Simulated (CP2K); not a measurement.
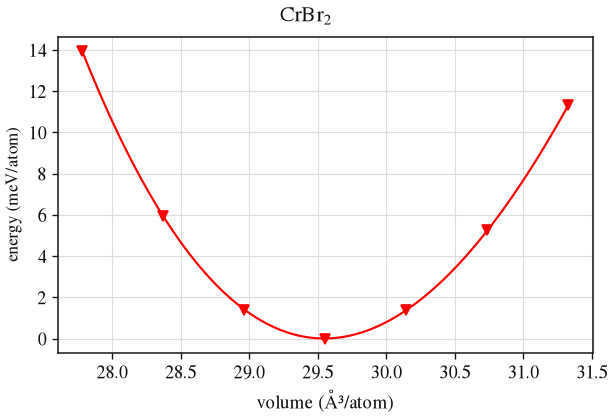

The figure shows the energy against volume for CrBr₂, space group C2/m (No. 12).

Starting cell:
```yaml
crystal:
  lattice:
    - [4.16837, 0.00000, 0.00000]
    - [2.55970, 3.28987, 0.00000]
    - [-0.65297, -0.31928, 6.46595]
  atoms:
    - { symbol: Br, position: [0.35423, 0.35423, 0.76677] }
    - { symbol: Br, position: [0.64577, 0.64577, 0.23323] }
    - { symbol: Cr, position: [0.00000, 0.00000, 0.00000] }
```

Method: DFT in Gaussian orbitals with a plane-wave density, collinear spins; energies at scaled volumes of the given cell, shape and fractions fixed, counted from the fit's minimum, third-order Birch-Murnaghan fit (CP2K 2026.2). Level: PBE, collinear spin.

```
         setting                                                                                                                        value
          k mesh                                                                                                                        8×8×4
     occupations                                                                                                                  Fermi–Dirac
  smearing width                                                                                                                      0.05 eV
      potentials                                                                   GTH PBE with UZH TZVP basis (short range sets on d metals)
  density cutoff                                                                                                                      6803 eV
program settings  ngrids 4, basis sets Br TZVP-MOLOPT-PBE-GTH-q7, basis sets Cr TZVP-MOLOPT-SR-GTH-q14, cutoff ry 500 Ry, rel cutoff ry 60 Ry
```

From this curve and the settings, what does the calculation give for the pressure at the same points?

The pressure falls from 2.68 GPa at volume 27.78 Å³/atom to −1.93 GPa at 31.33 Å³/atom, and changes sign near 29.55 Å³/atom.

```tsv
volume (Å³/atom)	pressure (GPa)
27.78	2.68
28.37	1.68
28.97	0.79
29.56	-0.01
30.15	-0.72
30.74	-1.36
31.33	-1.93
```

Note: shape and atomic fractions are frozen while scaling, which makes layered, chain and framework solids too stiff.

Run time: the PBE equation of state behind this (3 atoms in its input) took 6.7 min (wall time) on one thread of Intel Xeon Platinum 8488C (Sapphire Rapids). The host was shared with other jobs, which can slow a run.
